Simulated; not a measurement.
**ZrNH₃+ (quartet): wB97M-V, B2PLYP, RPA-PBE over vertical gaps between states and displaced geometries, def2-SVP**

Aim: run ZrNH₃+ (quartet) with these functionals over vertical gaps between states and displaced geometries, and hold them against the top wave-function level at the same points.

Method: def2-SVP, all electrons in the functionals, frozen cores in the correlation of double hybrids and RPA; program: unnamed code, Gaussian basis.

To be run: wB97M-V, B2PLYP, RPA-PBE, at charge 1, quartet; charge 1, doublet; charge 1, sextet; displaced geometry v1; displaced geometry v2.

13 further runs of the same task are left out: 6 that didn't finish, 7 set aside as unsound or not needed. Runs told in other sessions of the task aren't counted.

## 1. The geometry

The geometry is a PBE0/def2-TZVP stationary point (not a proven minimum). No spin-orbit coupling is included. Elements past krypton take def2 core potentials.

5 atoms, charge 1, spin multiplicity 4.

Atoms are counted from 1 here; the program's logs count them from 0.

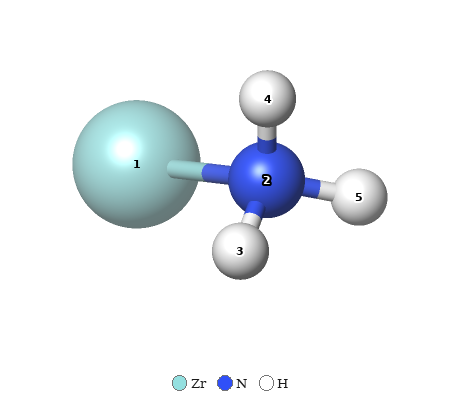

The geometry (zirconium light teal, nitrogen blue, hydrogen white); atoms are numbered from 1 in the order of the file.

No dispersion term is added; wB97M-V holds VV10 nonlocal correlation.

The geometry shown and the zero of energy belong to the point charge 1, quartet. The yardstick, UCCSD(T), and other wave-function levels (R restricted, U unrestricted, valence and pair active spaces) come from earlier runs.

## 2. wB97M-V, charge 1, quartet

The input, in.yaml:

```yaml
crystal:
  periodic: [false, false, false]
  atoms:
    - {symbol: Zr, position_ang: [-0.371597, 0.002609, 0.002009]}
    - {symbol: N, position_ang: [1.920403, -0.013484, -0.010381]}
    - {symbol: H, position_ang: [2.308382, -0.957879, -0.008130]}
    - {symbol: H, position_ang: [2.322699, 0.458324, 0.800772]}
    - {symbol: H, position_ang: [2.313830, 0.450791, -0.830185]}
basis:
  gaussian: {orbitals: def2-SVP}
total_charge: 1
magnetization: {spin_polarized: true, initial_magnetization: 3}
hamiltonian: {xc: {name: wB97M-V}}
output: {orbitals: {seedname: orbitals}}
```

Started as:

```sh
> dft run in.yaml --threads 1 --pin off --events-out ev --progress --plain --max-ram 2393MiB
```

The program printed, shortened:

```text
Functional definition: wB97M-V
  name "wB97M-V"
  cite "Mardirossian & Head-Gordon, J. Chem. Phys. 144, 214110 (2016) doi:10.1063/1.4952647"
  cite "Becke, J. Chem. Phys. 107, 8554 (1997) doi:10.1063/1.475007"
  cite "Vydrov & Van Voorhis, J. Chem. Phys. 133, 244103 (2010) doi:10.1063/1.3521275"
  # Of w^i u^j: cxij and so on, Table III.
[...]
  gx(w, u) = 1 - cx + cx01*u + cx10*w
  gss(w, u) = css00 + css04*u^4 + css10*w + css20*w^2 + css43*w^4*u^3
  gos(w, u) = cos00 + cos10*w + (cos20 + cos21*u)*w^2 + (cos60 + cos61*u)*w^6
[...]
      + integral(e_c_pw_mod_opposite_spin*gos(b97_w_opposite, b97_u_opposite)) + vv10(b, c)
653 factors; their error is unknown
178 factors; integrals over basis functions are off by at most 5.6e-5 eV
[...]
mean field -2806.21887925 eV, -103.1266416889 hartree, gradient 6.6e-6 eV, S^2 3.751693; 5 other end points of the search recorded, 0 dependent functions left out
reference -2806.21893262 eV, -103.1266436501 hartree; 12, 9 occupied and 48, 51 virtual orbitals, 653 factors
Total energy: -2806.21893262 eV, -103.1266436501 hartree
```

It took 44 s on 1 thread of Arm Neoverse V2, shared host; peak memory 0.33 GiB.

From the report: ⟨S²⟩ of the determinant 3.752 (pure quartet: 3.75).

## 3. wB97M-V, charge 1, doublet

Edit in.yaml of step 2 so:

```diff
@@ -11,3 +11,3 @@
 total_charge: 1
-magnetization: {spin_polarized: true, initial_magnetization: 3}
+magnetization: {spin_polarized: true, initial_magnetization: 1}
 hamiltonian: {xc: {name: wB97M-V}}
```

The command is unchanged.

The program printed, shortened:

```text
Functional definition: wB97M-V
  name "wB97M-V"
  cite "Mardirossian & Head-Gordon, J. Chem. Phys. 144, 214110 (2016) doi:10.1063/1.4952647"
  cite "Becke, J. Chem. Phys. 107, 8554 (1997) doi:10.1063/1.475007"
  cite "Vydrov & Van Voorhis, J. Chem. Phys. 133, 244103 (2010) doi:10.1063/1.3521275"
  # Of w^i u^j: cxij and so on, Table III.
[...]
  gx(w, u) = 1 - cx + cx01*u + cx10*w
  gss(w, u) = css00 + css04*u^4 + css10*w + css20*w^2 + css43*w^4*u^3
  gos(w, u) = cos00 + cos10*w + (cos20 + cos21*u)*w^2 + (cos60 + cos61*u)*w^6
[...]
      + integral(e_c_pw_mod_opposite_spin*gos(b97_w_opposite, b97_u_opposite)) + vv10(b, c)
653 factors; their error is unknown
178 factors; integrals over basis functions are off by at most 5.6e-5 eV
[...]
mean field -2805.91207202 eV, -103.1153667312 hartree, gradient 6.2e-6 eV, S^2 1.535574; 6 other end points of the search recorded, 0 dependent functions left out
reference -2805.91212876 eV, -103.1153688164 hartree; 11, 10 occupied and 49, 50 virtual orbitals, 653 factors
Total energy: -2805.91212876 eV, -103.1153688164 hartree
```

It took 71 s on 1 thread of Arm Neoverse V2, shared host; peak memory 0.33 GiB.

From the report: ⟨S²⟩ of the determinant 1.536 (pure doublet: 0.75). The determinant of wB97M-V (⟨S²⟩ 1.54) is far from a pure spin state, so its energy mixes those of several spin states; that is harmless only where they are near-degenerate.

From charge 1, quartet: +7.1 kcal/mol.

## 4. wB97M-V, charge 1, sextet

Edit in.yaml of step 3 so:

```diff
@@ -11,4 +11,4 @@
 total_charge: 1
-magnetization: {spin_polarized: true, initial_magnetization: 1}
+magnetization: {spin_polarized: true, initial_magnetization: 5}
 hamiltonian: {xc: {name: wB97M-V}}
-output: {orbitals: {seedname: orbitals}}
+output: {forces: true, orbitals: {seedname: orbitals}}
```

Launched as before.

The program printed, shortened:

```text
Functional definition: wB97M-V
  name "wB97M-V"
  cite "Mardirossian & Head-Gordon, J. Chem. Phys. 144, 214110 (2016) doi:10.1063/1.4952647"
  cite "Becke, J. Chem. Phys. 107, 8554 (1997) doi:10.1063/1.475007"
  cite "Vydrov & Van Voorhis, J. Chem. Phys. 133, 244103 (2010) doi:10.1063/1.3521275"
  # Of w^i u^j: cxij and so on, Table III.
[...]
  gx(w, u) = 1 - cx + cx01*u + cx10*w
  gss(w, u) = css00 + css04*u^4 + css10*w + css20*w^2 + css43*w^4*u^3
  gos(w, u) = cos00 + cos10*w + (cos20 + cos21*u)*w^2 + (cos60 + cos61*u)*w^6
[...]
      + integral(e_c_pw_mod_opposite_spin*gos(b97_w_opposite, b97_u_opposite)) + vv10(b, c)
632 factors; integrals over basis functions are off by at most 9.7e-4 eV
178 factors; integrals over basis functions are off by at most 5.6e-5 eV
[...]
mean field -2798.03146935 eV, -102.8257599249 hartree, gradient 7.4e-12 eV, S^2 8.753357; 13 other end points of the search recorded, 0 dependent functions left out
[...]
reference -2798.03152754 eV, -102.8257620632 hartree; 13, 8 occupied and 47, 52 virtual orbitals, 632 factors
WARN: the results are in doubt because the forces break the atoms' symmetry
Total energy: -2798.03152754 eV, -102.8257620632 hartree
Atom 0 at    -0.371597     0.002609     0.002009 Å, force    -2.591607     0.011596     0.022748 eV/Å
Atom 1 at     1.920403    -0.013484    -0.010381 Å, force     5.222792     0.000779    -0.077667 eV/Å
Atom 2 at     2.308382    -0.957879    -0.008130 Å, force    -0.891478    -1.764146     0.027135 eV/Å
Atom 3 at     2.322699     0.458324     0.800772 Å, force    -0.863990     0.882407     1.538989 eV/Å
Atom 4 at     2.313830     0.450791    -0.830185 Å, force    -0.875718     0.869364    -1.511206 eV/Å
Dipole moment:     1.481316    -0.007979    -0.011208 e Å
In doubt: the forces break the atoms' symmetry
```

It took 8.2 min on 1 thread of Arm Neoverse V2, shared host; peak memory 0.33 GiB.

From the report: ⟨S²⟩ of the determinant 8.753 (pure sextet: 8.75). Mind the lines of doubt at the end of the log.

From charge 1, quartet: +188.8 kcal/mol.

## 5. wB97M-V, displaced geometry v1

The input, in.yaml:

```yaml
crystal:
  periodic: [false, false, false]
  atoms:
    - {symbol: Zr, position_ang: [-0.370497, 0.004511, 0.004878]}
    - {symbol: N, position_ang: [1.920670, -0.027725, -0.018665]}
    - {symbol: H, position_ang: [2.356613, -0.912810, -0.059027]}
    - {symbol: H, position_ang: [2.268153, 0.440579, 0.779677]}
    - {symbol: H, position_ang: [2.216899, 0.449226, -0.902769]}
basis:
  gaussian: {orbitals: def2-SVP}
total_charge: 1
magnetization: {spin_polarized: true, initial_magnetization: 3}
hamiltonian: {xc: {name: wB97M-V}}
output: {orbitals: {seedname: orbitals}}
```

Same command.

The program printed, shortened:

```text
Functional definition: wB97M-V
  name "wB97M-V"
  cite "Mardirossian & Head-Gordon, J. Chem. Phys. 144, 214110 (2016) doi:10.1063/1.4952647"
  cite "Becke, J. Chem. Phys. 107, 8554 (1997) doi:10.1063/1.475007"
  cite "Vydrov & Van Voorhis, J. Chem. Phys. 133, 244103 (2010) doi:10.1063/1.3521275"
  # Of w^i u^j: cxij and so on, Table III.
[...]
  gx(w, u) = 1 - cx + cx01*u + cx10*w
  gss(w, u) = css00 + css04*u^4 + css10*w + css20*w^2 + css43*w^4*u^3
  gos(w, u) = cos00 + cos10*w + (cos20 + cos21*u)*w^2 + (cos60 + cos61*u)*w^6
[...]
      + integral(e_c_pw_mod_opposite_spin*gos(b97_w_opposite, b97_u_opposite)) + vv10(b, c)
653 factors; their error is unknown
178 factors; integrals over basis functions are off by at most 5.5e-5 eV
[...]
mean field -2806.10629460 eV, -103.1225042795 hartree, gradient 8.0e-6 eV, S^2 3.751714; 6 other end points of the search recorded, 0 dependent functions left out
reference -2806.10634822 eV, -103.1225062500 hartree; 12, 9 occupied and 48, 51 virtual orbitals, 653 factors
Total energy: -2806.10634822 eV, -103.1225062500 hartree
```

It took 67 s on 1 thread of Arm Neoverse V2, shared host; peak memory 0.32 GiB.

From the report: ⟨S²⟩ of the determinant 3.752 (pure quartet: 3.75).

From charge 1, quartet: +2.6 kcal/mol.

## 6. wB97M-V, displaced geometry v2

The input, in.yaml:

```yaml
crystal:
  periodic: [false, false, false]
  atoms:
    - {symbol: Zr, position_ang: [-0.348387, 0.003405, 0.001032]}
    - {symbol: N, position_ang: [1.778738, -0.004314, 0.000236]}
    - {symbol: H, position_ang: [2.243338, -0.981133, -0.005693]}
    - {symbol: H, position_ang: [2.340763, 0.379800, 0.821423]}
    - {symbol: H, position_ang: [2.228836, 0.353134, -0.912418]}
basis:
  gaussian: {orbitals: def2-SVP}
total_charge: 1
magnetization: {spin_polarized: true, initial_magnetization: 3}
hamiltonian: {xc: {name: wB97M-V}}
output: {orbitals: {seedname: orbitals}}
```

The command is unchanged.

The program printed, shortened:

```text
Functional definition: wB97M-V
  name "wB97M-V"
  cite "Mardirossian & Head-Gordon, J. Chem. Phys. 144, 214110 (2016) doi:10.1063/1.4952647"
  cite "Becke, J. Chem. Phys. 107, 8554 (1997) doi:10.1063/1.475007"
  cite "Vydrov & Van Voorhis, J. Chem. Phys. 133, 244103 (2010) doi:10.1063/1.3521275"
  # Of w^i u^j: cxij and so on, Table III.
[...]
  gx(w, u) = 1 - cx + cx01*u + cx10*w
  gss(w, u) = css00 + css04*u^4 + css10*w + css20*w^2 + css43*w^4*u^3
  gos(w, u) = cos00 + cos10*w + (cos20 + cos21*u)*w^2 + (cos60 + cos61*u)*w^6
[...]
      + integral(e_c_pw_mod_opposite_spin*gos(b97_w_opposite, b97_u_opposite)) + vv10(b, c)
653 factors; their error is unknown
178 factors; integrals over basis functions are off by at most 5.3e-5 eV
[...]
mean field -2805.84164107 eV, -103.1127784415 hartree, gradient 7.2e-6 eV, S^2 3.751710; 6 other end points of the search recorded, 0 dependent functions left out
reference -2805.84169572 eV, -103.1127804499 hartree; 12, 9 occupied and 48, 51 virtual orbitals, 653 factors
Total energy: -2805.84169572 eV, -103.1127804499 hartree
```

It took 51 s on 1 thread of Arm Neoverse V2, shared host; peak memory 0.33 GiB.

From the report: ⟨S²⟩ of the determinant 3.752 (pure quartet: 3.75).

From charge 1, quartet: +8.7 kcal/mol.

## 7. B2PLYP, charge 1, quartet

The input, in.yaml:

```yaml
crystal:
  periodic: [false, false, false]
  atoms:
    - {symbol: Zr, position_ang: [-0.371597, 0.002609, 0.002009]}
    - {symbol: N, position_ang: [1.920403, -0.013484, -0.010381]}
    - {symbol: H, position_ang: [2.308382, -0.957879, -0.008130]}
    - {symbol: H, position_ang: [2.322699, 0.458324, 0.800772]}
    - {symbol: H, position_ang: [2.313830, 0.450791, -0.830185]}
basis:
  gaussian: {orbitals: def2-SVP}
total_charge: 1
magnetization: {spin_polarized: true, initial_magnetization: 3}
hamiltonian: {xc: {name: B2PLYP}}
correlation: {electrons: outside_noble_gas}
```

The command is unchanged.

The program printed, shortened:

```text
Functional definition: B2PLYP
  name "B2PLYP"
  cite "Grimme, J. Chem. Phys. 124, 034108 (2006) doi:10.1063/1.2148954"
  cite "Becke, Phys. Rev. A 38, 3098 (1988) doi:10.1103/PhysRevA.38.3098"
  cite "Lee, Yang & Parr, Phys. Rev. B 37, 785 (1988) doi:10.1103/PhysRevB.37.785"
[...]
632 factors; integrals over basis functions are off by at most 9.7e-4 eV
[...]
mean field -2801.61096854 eV, -102.9573040937 hartree, gradient 4.9e-9 eV, S^2 3.752279; 6 other end points of the search recorded, 0 dependent functions left out
5 core orbitals not correlated: weight in the atoms' cores, before any rotation towards them, 0.993 or more for the frozen orbitals, at most 0.005 for the correlated occupied ones
reference -2801.61110864 eV, -102.9573092422 hartree; 7, 4 occupied and 48, 51 virtual orbitals, 632 factors
second order -6.78385860 eV of doubles, -0.00000000 eV of singles
Total energy: -2803.44275046 eV, -103.0246208376 hartree
```

Wall time 21 s (1 thread of Arm Neoverse V2, shared host).

From the report: ⟨S²⟩ of the determinant 3.752 (pure quartet: 3.75).

## 8. B2PLYP, charge 1, doublet

Edit in.yaml of step 7 so:

```diff
@@ -11,3 +11,3 @@
 total_charge: 1
-magnetization: {spin_polarized: true, initial_magnetization: 3}
+magnetization: {spin_polarized: true, initial_magnetization: 1}
 hamiltonian: {xc: {name: B2PLYP}}
```

Same command.

The program printed, shortened:

```text
Functional definition: B2PLYP
  name "B2PLYP"
  cite "Grimme, J. Chem. Phys. 124, 034108 (2006) doi:10.1063/1.2148954"
  cite "Becke, Phys. Rev. A 38, 3098 (1988) doi:10.1103/PhysRevA.38.3098"
  cite "Lee, Yang & Parr, Phys. Rev. B 37, 785 (1988) doi:10.1103/PhysRevB.37.785"
[...]
632 factors; integrals over basis functions are off by at most 9.7e-4 eV
[...]
mean field -2801.20503795 eV, -102.9423864197 hartree, gradient 1.3e-6 eV, S^2 1.684591; 7 other end points of the search recorded, 0 dependent functions left out
5 core orbitals not correlated: weight in the atoms' cores, before any rotation towards them, 0.996 or more for the frozen orbitals, at most 0.004 for the correlated occupied ones
reference -2801.20517646 eV, -102.9423915098 hartree; 6, 5 occupied and 49, 50 virtual orbitals, 632 factors
second order -7.02935441 eV of doubles, -0.00000000 eV of singles
Total energy: -2803.10310215 eV, -103.0121389925 hartree
```

It took 19 s on 1 thread of Arm Neoverse V2, shared host.

From the report: ⟨S²⟩ of the determinant 1.685 (pure doublet: 0.75). The determinant of B2PLYP (⟨S²⟩ 1.68) is far from a pure spin state, so its energy mixes those of several spin states; that is harmless only where they are near-degenerate.

From charge 1, quartet: +7.8 kcal/mol.

[end of part 1 of 2]
